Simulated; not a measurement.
Input file:

```
crystal:
  lattice:
    - [-1.7019, 1.7019, 4.2133]
    - [1.7019, -1.7019, 4.2133]
    - [1.7019, 1.7019, -4.2133]
  atoms:
    - { symbol: Al, position: [0.0, 0.0, 0.0] }
    - { symbol: Au, position: [0.6570428093, 0.6570428093, 0.0] }
    - { symbol: Au, position: [0.3429571907, 0.3429571907, 0.0] }
basis:
  ecutwfc: 420
kpoints:
  mp_grid: { grid: [16, 16, 16] }
hamiltonian:
  xc: lda
scf:
  occupations: { method: gaussian, width: 0.15 }
output:
  forces: true
  stress: true
  eigenvalues: true
  write_density: true
  write_potential: true
  elf: true
  volumetric_format: npy
```

Command:

```sh
dft run input.yaml --threads 2 --pin off --max-ram 4096MiB --backend cpu --events-out ev --progress --plain --runs-dir out
```

Below, planes, directions and counts refer to the conventional cell (a = 3.40 Å, b = 3.40 Å, c = 8.43 Å, α = 90.00°, β = 90.00°, γ = 90.00°).

Space group I4/mmm; a structure from a database of computed crystals, not necessarily the ambient phase; not relaxed (largest force 0.6 eV/Å); computed pressure about −4 GPa in this cell; computed without spin polarisation.

The calculation used an electronic-structure code, DFT LDA, scalar-relativistic, plane waves, PAW.

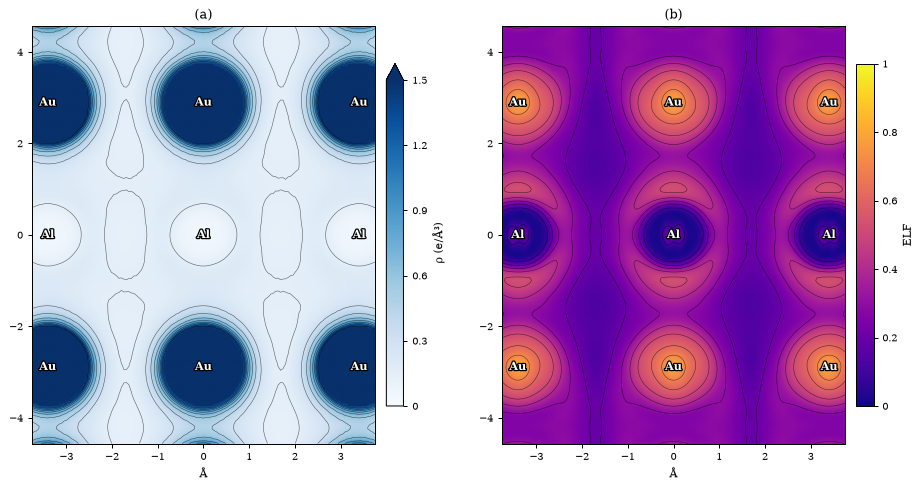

AlAu₂. (a) valence charge density (pseudo); (b) electron localisation function on the (100) plane of the conventional cell.

The density is the valence pseudo-density of a PAW calculation; it isn't the true density close to the nuclei.

Interpret the plot.

- Atoms in the plane: Al and Au.
- Al–Au (2.89 Å): ρ at the midpoint is about 0.25 e/Å³; the ELF is about 0.40 at the midpoint.
- Between the atoms the lowest density in this plane is 0.12 e/Å³.
- The features right at Au lie inside the PAW spheres, where the map follows smoothed inner orbitals and isn't to be read closely.

Cost: the LDA single point behind this (3 atoms in its input) took 15 s on 2 threads of Arm Neoverse V1, with a peak memory of 0.56 GiB. The host was shared, and the program was a development build.
